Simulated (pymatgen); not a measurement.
# Which form of CoAsS?

CoAsS is shown here in two structures: cubic P2₁3 with a = 5.558 Å, and monoclinic P2/m with a = 4.792 Å, b = 3.381 Å, c = 5.627 Å and β = 94.5°; both cells were computed by DFT. Both X-ray powder patterns were calculated from the crystal structure from 2° to 25° for X-rays of 0.7749 Å (kinematic theory, neutral, spherical atoms, the atoms at rest). Lines under 2 % of the strongest are left out.

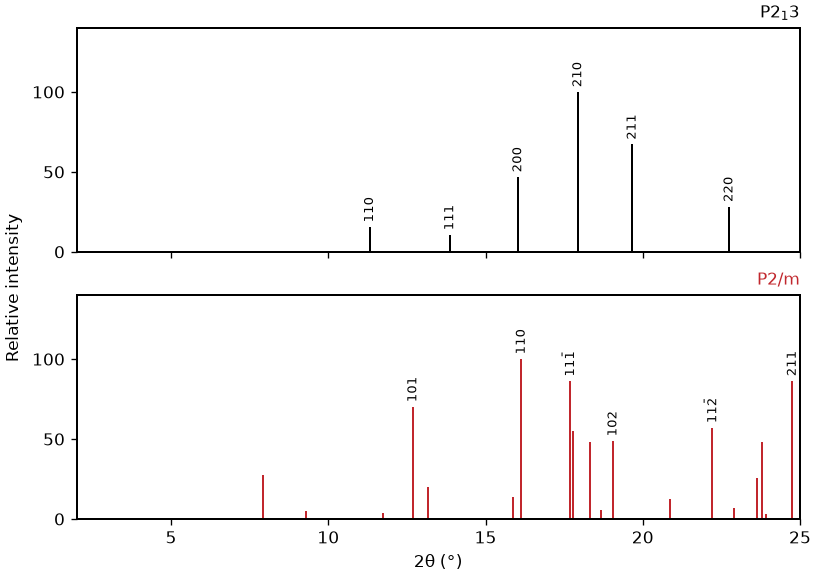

A line at 19.66° (67 %) points to P2₁3: P2/m has none within 0.6° of it. A line at 24.76° (86 %) points to P2/m: P2₁3 has none within 0.6° of it. The P2₁3 form takes 14.3 Å³ an atom, the P2/m form 15.1 Å³. The simulation doesn't tell which of the two is stable.

Wall times of the underlying runs (pymatgen, X-ray powder pattern, CoAsS): 2 runs, 1.2 s each, on 1 thread of Arm Neoverse V2, shared host.
